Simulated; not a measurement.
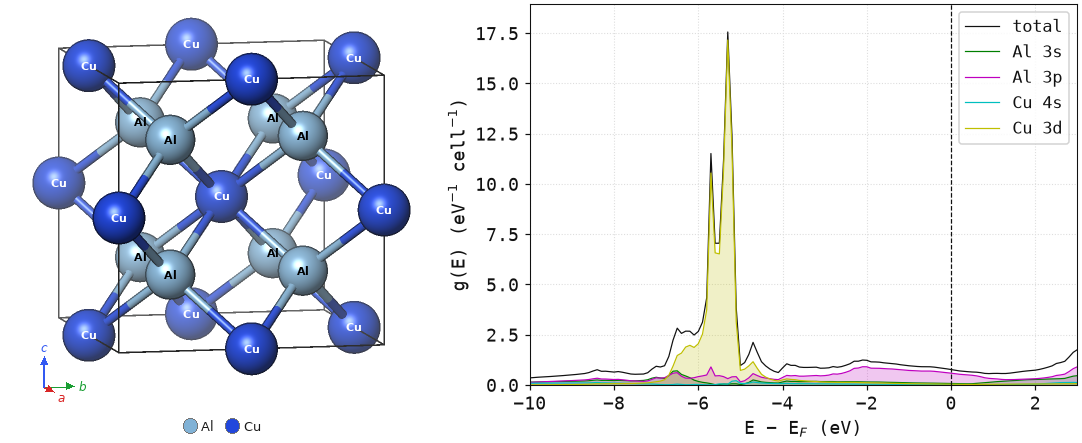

Density of states of Al₂Cu, space group Fm-3m (No. 225), 3 atoms in the cell, beside the structure. Computed with an electronic-structure code: DFT HSE06, scalar-relativistic, plane waves, PAW, no spin polarisation, 10×10×10 k mesh, 420 eV cutoff. Energies are counted from the Fermi level. The partial curves are projected on Löwdin-orthogonalised atomic shells.

It is a metal. The density of states at the Fermi level is about 0.76 per eV and cell (mean within 0.25 eV), or 0.25 per atom. By projected weight, the states within 0.3 eV of the Fermi level are Al 3p (85 %). Over the range shown, the centre of the Cu 3d weight lies 5.3 eV below the Fermi level, and the shell is essentially full. The tallest peak in the window is at −5.3 eV; by projected weight it is Cu 3d almost alone.

Cost: the HSE06 single point behind this (3 atoms in its input) took 7.2 min on 2 threads of AMD EPYC 9R45 (Zen 5), with a peak memory of 4.4 GiB. The host was shared with other jobs. The program was a development build.
